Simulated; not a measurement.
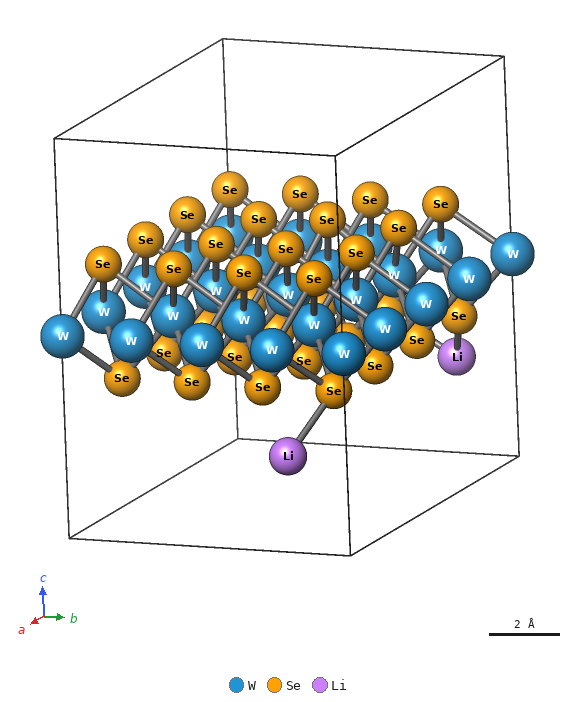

*The input geometry (ball-and-stick view of the cell of the calculation, with the vacuum cut short, seen slightly off an axis). An atom can appear more than once, as a periodic image.*

Near neighbours in the periodic cell (some may lie outside the picture): W has 6 Se at 2.54 to 2.57 Å; Se has 3 W at 2.54 to 2.57 Å; Se has 1 Li at 2.46 to 2.48 Å and 3 W at 2.54 to 2.57 Å; Li has 3 Se at 2.46 to 2.48 Å.

**LiW₁₆Se₃₂: single-point calculation (part 1 of 2)**

LiW₁₆Se₃₂ (defect cell, 49 atoms in the cell), computed with DFT PBE, scalar-relativistic, plane waves, PAW, spin-polarised.

The structure derives from a Materials Project entry.

**Input**
```yaml
crystal:
  lattice:
    - [-6.635875, 11.493672, 1.0e-06]
    - [6.635876, 11.493672, 2.0e-06]
    - [1.658969, 2.873418, -16.658142]
  atoms:
    - { symbol: W, position: [0.5019961307, -0.001117002, 0.0005036347] }
    - { symbol: W, position: [0.5018293483, 0.2491350269, 0.0006952392], spin: 0.01 }
    - { symbol: W, position: [0.7511522072, 0.0004932415, 0.0001536058] }
    - { symbol: W, position: [-0.0012347428, 0.0027910383, 0.0003639315], spin: 0.04 }
    - { symbol: W, position: [0.0010539139, 0.2492478049, 0.0007709261] }
    - { symbol: W, position: [-0.0013491417, 0.4982112528, 0.0003774431], spin: 0.04 }
    - { symbol: W, position: [0.0012151039, 0.7495378719, -0.0007139031], spin: 0.02 }
    - { symbol: W, position: [0.2504447855, 0.0006291795, 0.0006669077], spin: 0.02 }
    - { symbol: W, position: [0.250423769, 0.248556067, 0.0006835223], spin: 0.02 }
    - { symbol: W, position: [0.2578491067, 0.5034533091, 0.0004600148], spin: 0.08 }
    - { symbol: W, position: [0.4940566005, 0.5028359275, 0.0004505535], spin: 0.05 }
    - { symbol: W, position: [0.5018393221, 0.7486549652, 0.0006843018], spin: 0.01 }
    - { symbol: W, position: [0.752600734, 0.2483568039, 0.000484172], spin: 0.01 }
    - { symbol: W, position: [0.7527001425, 0.4987952888, 0.0004798168], spin: 0.01 }
    - { symbol: W, position: [0.7511843198, 0.7481772416, 0.0001632024] }
    - { symbol: W, position: [0.2577842439, 0.7385947218, 0.0004581638], spin: 0.08 }
    - { symbol: Se, position: [0.8337994339, 0.10888183, 0.8987208845] }
    - { symbol: Se, position: [0.3350968693, 0.1074950981, 0.8998573029] }
    - { symbol: Se, position: [0.3345943545, 0.358284299, 0.9009432187] }
    - { symbol: Se, position: [0.3362562517, 0.6087291006, 0.8927084232], spin: 0.02 }
    - { symbol: Se, position: [0.5838309952, 0.1089168016, 0.8997866188] }
    - { symbol: Se, position: [0.5844055343, 0.3587947176, 0.9005049487] }
    - { symbol: Se, position: [0.8345892647, 0.357705964, 0.8999066788] }
    - { symbol: Se, position: [0.8338206159, 0.6079742374, 0.8986539455] }
    - { symbol: Se, position: [0.8312702994, 0.8593918008, 0.899672765] }
    - { symbol: Se, position: [0.0844887456, 0.1087168052, 0.8998810925] }
    - { symbol: Se, position: [0.0844978284, 0.3567901529, 0.8998935618] }
    - { symbol: Se, position: [0.0885959333, 0.6019471693, 0.9008085096], spin: 0.01 }
    - { symbol: Se, position: [0.088573675, 0.8589716981, 0.9007757216], spin: 0.01 }
    - { symbol: Se, position: [0.3346223963, 0.8566308898, 0.90092568] }
    - { symbol: Se, position: [0.5844528035, 0.6064684478, 0.9005254827] }
    - { symbol: Se, position: [0.5838535521, 0.8573435865, 0.8997996372] }
    - { symbol: Se, position: [0.834084145, 0.0571439299, 0.1018719211] }
    - { symbol: Se, position: [0.3353222371, 0.0569680323, 0.1014367875] }
    - { symbol: Se, position: [0.3339129337, 0.3091065868, 0.1004722087] }
    - { symbol: Se, position: [0.3357631865, 0.5551618315, 0.107957419], spin: 0.02 }
    - { symbol: Se, position: [0.5848610306, 0.0576474034, 0.1011946985] }
    - { symbol: Se, position: [0.5844798084, 0.3088095918, 0.1006907026] }
    - { symbol: Se, position: [0.8344085131, 0.3074319062, 0.1013940254] }
    - { symbol: Se, position: [0.8340896728, 0.5577937526, 0.1019520866] }
    - { symbol: Se, position: [0.8355498639, 0.8072251729, 0.0998935793] }
    - { symbol: Se, position: [0.0843468561, 0.0574655312, 0.1014832946] }
    - { symbol: Se, position: [0.084342735, 0.3073820194, 0.1014961197] }
    - { symbol: Se, position: [0.0862478192, 0.5569393403, 0.0991200896], spin: 0.01 }
    - { symbol: Se, position: [0.0862130077, 0.8071735931, 0.0991248427], spin: 0.01 }
    - { symbol: Se, position: [0.3339553558, 0.8067417572, 0.1004627637] }
    - { symbol: Se, position: [0.5845311569, 0.5563075766, 0.1006605554] }
    - { symbol: Se, position: [0.584856335, 0.8068910645, 0.1011765722] }
    - { symbol: Li, position: [0.0053977465, 0.7943924929, 0.8113295559] }
magnetization:
  spin_polarized: true
basis:
  ecutwfc: 420
  fft_grid_basis: typed
kpoints:
  mp_grid: { grid: [1, 1, 1] }
hamiltonian:
  xc: pbe
  pseudopotentials: { kind: paw }
scf:
  occupations: { method: gaussian, width: 0.05 }
  n_extra_bands: 18
output:
  forces: true
  stress: false
  eigenvalues: true
  bader: false
  write_density: false
  volumetric_format: npy
  populations: true
  band_densities:
    - { e_range: [-0.25, 0.25] }
    - { e_range: [-1.2, 0.0] }
    - { e_range: [0.0, 1.2] }
    - { e_range: [1.91, 2.06] }
    - { e_range: [-2.73, -1.73] }
    - { e_range: [2.28, 2.45] }
    - { e_range: [2.72, 3.13] }
  dos:
    e_range: [-30, 8]
    de: 0.02
    method: { smearing: { sigma: 0.03, scheme: gaussian } }
    projected: { site_lists: { Li: [Li], Se: [Se], W: [W] } }
checkpoint:
  read: start.run
  write: ck
  compress: false
  write_wavefunctions: false
  write_every: 100000
```

Launched with:
```bash
dft run input.yaml --threads 8 --pin off --max-ram 16384MiB --backend cpu --events-out ev --progress --plain --runs-dir out
```

**What the program printed**
```
Warning: the band count 388 (scf.n_extra_bands) hosts the net moment |M| = 0.4700 μB (N_el = 739) but caps the reachable moment at 2·n_bands − N_el = 37.0000 μB, below the 444 bands that the automatic rule leaves for it — a moment growing past the seed, or the majority channel's smearing tail, pins there with fewer empty majority states than that count leaves; raise or omit scf.n_extra_bands unless the cap is intended
Warning: checkpoint.read: spin seed differs: saved 6f6b3d4ac2c8…, current 80599b3828bf…; the loaded state replaces the seed-built initial guess (but the starting_ns of a DFT+U solve that opens without the state's occupation matrices), so the run may converge into the producing seed's basin, or, where the symmetry group that follows from this deck's starting moments and starting_ns does not hold the saved magnetisation, lose that magnetisation at its first build. Where atoms have moved since the state was saved, this difference can also decide whether moments are moved with them. A self-consistent run of this deck without the state starts from its starting moments and, under a DFT+U term, its starting_ns
scf.n_extra_bands = 18 over 370 filled bands (N_el = 739.0): the run solves 388 bands
Engine: dft, aarch64-unknown-linux-gnu
Pseudopotentials: kind: paw
Pseudopotential: W, paw, valence charge 14, recommended cutoff 420 eV (normal), W.paw
Pseudopotential: Se, paw, valence charge 16, recommended cutoff 420 eV (normal), Se.paw
Pseudopotential: Li, paw, valence charge 3, recommended cutoff 420 eV (normal), Li.paw
Functional definition: PBE
  parameter kappa = 0.804
  parameter beta = 0.06672455060314922
  exchange = pbe_x(kappa = kappa, mu = beta*pi^2/3)
  correlation = pbe_c(beta = beta)
Crystal: 49 atoms, lattice volume = 2541.052 Å³
Basis set: ecut = 420 eV, 49711 PW (Γ), exchange–correlation on 180×180×240 points (8 copies of the dense FFT grid, shifted against one another)
Bands: 388, of which v1, the nominal top of the filled ones, is band 370 counted from 1 (369 counted from 0)
Symmetry: 1 space group operations
Space group: P1 (ITA 1), of the structure as read, at distance tolerance 1.4e-4 Å
Magnetic group: BNS 1.1 (UNI 1), of the structure as read, at distance tolerance 1.4e-4 Å
k-points: 1
Non-local potential: W, projectors of the file, l = 0: 3, l = 1: 2, l = 2: 2, l = 3: 1
Non-local potential: Se, projectors of the file, l = 0: 2, l = 1: 2, l = 2: 3, l = 3: 1
Non-local potential: Li, projectors of the file, l = 0: 3, l = 1: 2, l = 2: 1
PAW form: soft (Blöchl's): semilocal exchange-correlation on the pseudo side does not see the compensation charge
PAW one-centre angular grid: W, 590 points (default); XC on 64 Gauss nodes
PAW one-centre angular grid: Se, 590 points (default); XC on 64 Gauss nodes
PAW one-centre angular grid: Li, 110 points (default); XC on 64 Gauss nodes
Initial density: read from a saved state, or passed on in memory by an earlier SCF of this step, an earlier step, the calling program or the single point that the run made first
Stability of the state it starts from, as read at its close in the collinear treatment: not read negative (Ritz values of 1 − χ₀K, real part plus size of imaginary part, from 0.35 to 0.55, by its mixing steps under no symmetry); its run was given moments
Starting moments: Σ|m| = 0.47 μB on 18 of 49 sites; this step starts from the density that it was given
Initial wavefunctions: pseudopotential atomic-orbital guess
Functional: x = pbe(κ = 0.804, μ = 0.2195149727645171), c = pbe(β = 0.06672455060314922)
iter 1 solved again at ethr=4.59e-8 eV; its pass at ethr=3.10e-3 eV (dr2=3.39e-4 eV) is discarded
SCF iter   1: F=—  HF=-341399.396008 eV  |F-HF|=—  |Δ(HF+E_count)|=         —  Δρ=3.07e-7 (↑3.07e-7 ↓2.80e-7)  dr2=1.77e-8  dr2_m=2.89e-10  M=0.821 μB ∫|m|=0.926 μB  β_m=0.30  ethr=4.59e-8  ⟨swp⟩=5.0  Hψ=5670  notcnv=0
eigensolver tolerance schedule: the retry pair's looser diagonalisation over-reported the residual by 19160.63 of it (diagonalisation noise at 0.40 of the residual, at the tolerance the schedule requests for it); recorded, not acted on — ethr = c·dr2/N_el stays at c = 1.0e-1
preconditioner: auto → Resta (q_TF=auto, 2.221 Å⁻¹)  ε∞=3.9  [insulator: Δε(μ)=0.095 eV  Ē_g=7.346 eV  σ=0.050 eV  W_gap=0.82  n_scr=468 (ndim 8)  ℏωp=12.5 eV  f_vac=0.599  D(μ)=9.13/eV (n_scr^D=22)  ε∞_Penn≈3.9  vacuum switching on, ρ_ref=3.9e-3 e/Å³]
spin=Collinear: Resta preconditioning applied to the charge; magnetization (m = ρ↑ − ρ↓) channel mixes plain (no charge-response kernel on spin).
SCF iter   2: F=—  HF=-341399.396101 eV  |F-HF|=—  |Δ(HF+E_count)|=   9.36e-5  Δρ=2.02e-7 (↑2.02e-7 ↓1.94e-7)  dr2=1.26e-8  dr2_m=1.44e-10  M=0.821 μB ∫|m|=0.926 μB  β_m=0.24  ethr=2.40e-12  ⟨swp⟩=5.0  Hψ=3292  notcnv=0
SCF iter   3: F=-341399.396101 eV  HF=-341399.396101 eV  |F-HF|=1.69e-9  |Δ(HF+E_count)|=  9.90e-10  Δρ=1.19e-7 (↑1.17e-7 ↓1.19e-7)  dr2=2.78e-9  dr2_m=1.20e-10  M=0.821 μB ∫|m|=0.926 μB  ethr=1.70e-12  ⟨swp⟩=1.0  Hψ=1706  notcnv=0
SCF 1 converged in 3 iterations: F = -341399.396101 eV  dr2 = 2.78e-9
  greatest PAW one-centre occupation: 1.000 electrons in one spin orbital (limit 2), on the Se atom at site 35 (counted from 0), in its partial waves of l = 2
NSCF: frozen V_eff on 1 k-points
SCF converged after 3 iterations
Magnetization: 0.8215 μB (369.9107 up, 369.0893 down)
Absolute magnetization: 0.9249 μB (∫|ρ↑−ρ↓|, with the PAW one-centre terms)
Spin contamination: 0.0014 ħ² per cell (⟨S²⟩ above its minimum at these occupations)
Per-site moments (μB) at R_I (Å): [(-0.0008560244755895732, 1.050527180129375), (0.007832246382161815, 1.0469435548283452), (-0.0009216580526270793, 1.047885127379623), (0.03700313123724135, 1.0470609738009782), (0.0018512071808144486, 1.0479412626891407), (0.03831975624200673, 1.0469487911946598), (0.021569862551827544, 1.0463490627947722), (0.01881006936866627, 1.0481937375100192), (0.018883554824856538, 1.048105412808584), (0.08464364457909943, 1.04697514385781), (0.048861906362172323, 1.052544275909805), (0.007591152484269822, 1.0469637031416779), (0.01292308855770892, 1.0481114451621139), (0.01352388783731895, 1.0482356764056164), (-0.0007816665862697592, 1.0477736462060476), (0.08264996653784229, 1.0471893951099858), (0.0035207980012545536, 1.048634836497636), (0.0025261578302509134, 1.049519679768155), (0.003290227631129161, 1.0480984983887722), (0.023621589869876107, 1.0490396388611067), (0.00020848036402048038, 1.0469435548283452), (0.0039043903646904625, 1.049913141262624), (-0.0005508188516076728, 1.0481114451621139), (0.0036940879477961527, 1.0485300044365164), (0.0008120907551062697, 1.0247253546683577), (-0.0016075304387665843, 1.0479499693218608), (-0.00162602339814305, 1.0479412626891407), (0.006950199639443146, 1.0140758672804824), (0.006894951166980441, 1.0140963646807328), (0.003190248383414607, 1.048063002846038), (0.003846084654950386, 1.0499065068871518), (0.00022293761923354143, 1.0469637031416779), (0.0031656535765898376, 1.0470609738009782), (0.002385216361639161, 1.0496673027844003), (0.004442757122468338, 1.05066456458587), (0.022731133507287265, 1.04697514385781), (0.00019859678303242194, 1.0483450608225893), (0.0038220001331944115, 1.0495212678096708), (-0.0007979998474533928, 1.0493280421723714), (0.003340068038460882, 1.0469487911946598), (0.000343318396348627, 1.0463490627947722), (-0.0016343164419744761, 1.0483302774380097), (-0.0016494005856600125, 1.0483842168345678), (0.00614007913640983, 1.049935987869633), (0.006088109616797186, 1.0497890525353197), (0.004323691561490477, 1.0505534391144615), (0.00376218122116119, 1.0495397959311898), (0.00021279596758619554, 1.0483602905549887), (0.0006707865153467734, 1.0140758672804824)]
Free energy (F): -341399.396101 eV
Harris-Foulkes:  -341399.396101 eV  (|F-HF|=1.69e-9)
Internal energy: -341399.384688 eV  (E = F + TS)
E sigma→0 (E₀):  -341399.390395 eV
Entropy (-TS):   -0.011413 eV (-0.233 meV/atom)
Fermi energy:    3.409632 eV
--- Per-component energies (eV) ---
  E_band       = -21439.062505
  E_kinetic    = 11029.177330
  E_local      = -511034.434176  (includes V_loc(G=0)·N_el)
  E_nonlocal   = -19070.251660
  E_hartree    = 249821.956725
  E_xc         = -7622.475759
  E_vxc        = -6984.981928  (∫ρ·V_xc dr)
  E_paw        = -198191.055453  (= ΣΔE_a)
  E_vpaw       = 4977.556956  (= ΣTr[D̂ρ^β])
  E_aug_tail   = -0.019926  (compensation charges beyond the density's cutoff)
  E_ewald      = 133667.718232
  E_smearing   = -0.011413  (= −TS)
  E_closure    = -0.000000  (closes the sum)
  Σ components = -341399.396101   (vs F -341399.396101, Δ=0.00e0)
```

Timing: the run behind this (49 atoms in its input, 3 SCF iterations) took 1.8 min of wall time on 8 threads of Arm Neoverse V1, with a peak memory of 9.4 GiB. The machine was shared, so the time is rough. The program was a development build.
